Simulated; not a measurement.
# BaO: infrared lines

BaO (space group P6₃/mmc, No. 194), with a = 3.703 Å and c = 6.472 Å. The modes were computed with LDA from force constants that density-functional perturbation theory gave on 2 × 2 × 2 wavevectors (a plane-wave cutoff of 420 eV and 12 × 12 × 6 k-points), at the computed lattice constants. Each line is drawn with a width of 8 cm⁻¹, chosen for the plot; the lines are those of transverse modes, and the longitudinal ones of polar modes lie higher.

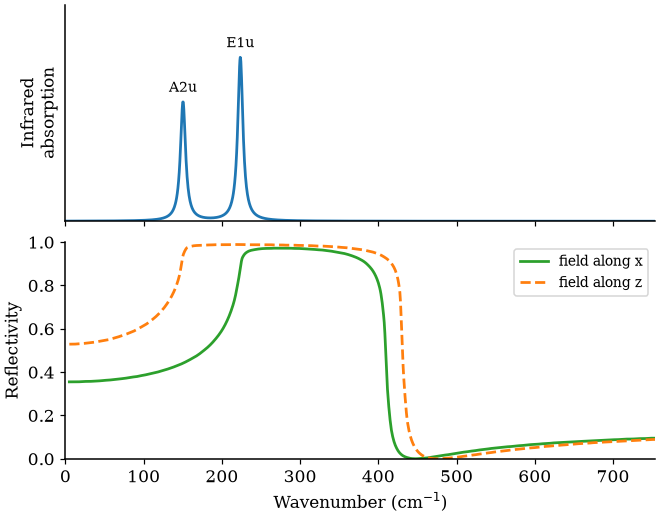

The primitive cell has four atoms, so there are 9 optical modes at the zone centre; they fall on six frequencies. In the infrared spectrum the E1u mode at 223.6 cm⁻¹ is the strongest. With the field along x more than 80 % of the light is reflected from about 220 to 400 cm⁻¹: the reststrahlen band. The reflectivity treats each mode as an oscillator whose damping is assumed to be 2 % of its frequency.

```
frequency (cm⁻¹)  modes  infrared (strongest = 100)
            86.3      2                           0
           150.3      1                          73
           173.7      2                           0
           175.4      1                           0
           223.6      2                         100
           440.1      1                           0
```

BaO normally takes another structure (Fm3̄m).

Measured cost: 3.2 min on 4 threads of Arm Neoverse V2, shared host (DFPT phonons, LDA, BaO, 4 atoms, k-mesh 12×12×6, cutoff 420 eV, q-mesh 2×2×2).
